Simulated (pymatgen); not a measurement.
# From the angles of a powder pattern to the lattice

The plot shows the powder lines of a cubic crystal, for Cu Kα radiation (1.5418 Å). The first eight lines stand at 2θ = 38.51°, 44.76°, 65.16°, 78.30°, 82.52°, 99.19°, 112.16° and 116.72°. What is the lattice, and how long is the edge of its cell?

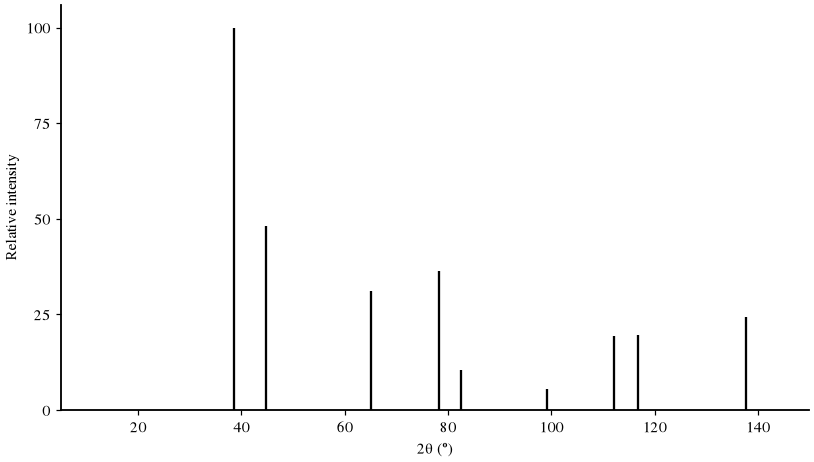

**Answer.**

For a cubic cell sin² θ = λ²(h² + k² + l²)/(4a²), so the values of sin² θ stand to each other as sums of three squares. Divided by the first they become whole only when multiplied by 3:

| 2θ (°) | sin² θ | ratio to the first | × 3 | hkl | a (Å) |
| --- | --- | --- | --- | --- | --- |
| 38.51 | 0.10875 | 1.000 | 3 | 111 | 4.049 |
| 44.76 | 0.14497 | 1.333 | 4 | 200 | 4.050 |
| 65.16 | 0.28996 | 2.666 | 8 | 220 | 4.049 |
| 78.30 | 0.39861 | 3.665 | 11 | 311 | 4.050 |
| 82.52 | 0.43491 | 3.999 | 12 | 222 | 4.049 |
| 99.19 | 0.57985 | 5.332 | 16 | 400 | 4.050 |
| 112.16 | 0.68860 | 6.332 | 19 | 331 | 4.050 |
| 116.72 | 0.72482 | 6.665 | 20 | 420 | 4.050 |

The sums 3, 4, 8, 11, 12, 16, 19, 20 belong to indices that are all even or all odd ((111), (200), (220), (311), (222), (400), (331), (420)), which marks a face-centred lattice. Each line then gives a = λ√(h² + k² + l²)/(2 sin θ); the mean is 4.049 Å. The lines were computed for Al (space group Fm3̄m) with a = 4.050 Å. Lines under 1 % of the strongest are left out.

The run (pymatgen, X-ray powder pattern, Al) took 3.1 s on 1 thread of Arm Neoverse N1, shared host.
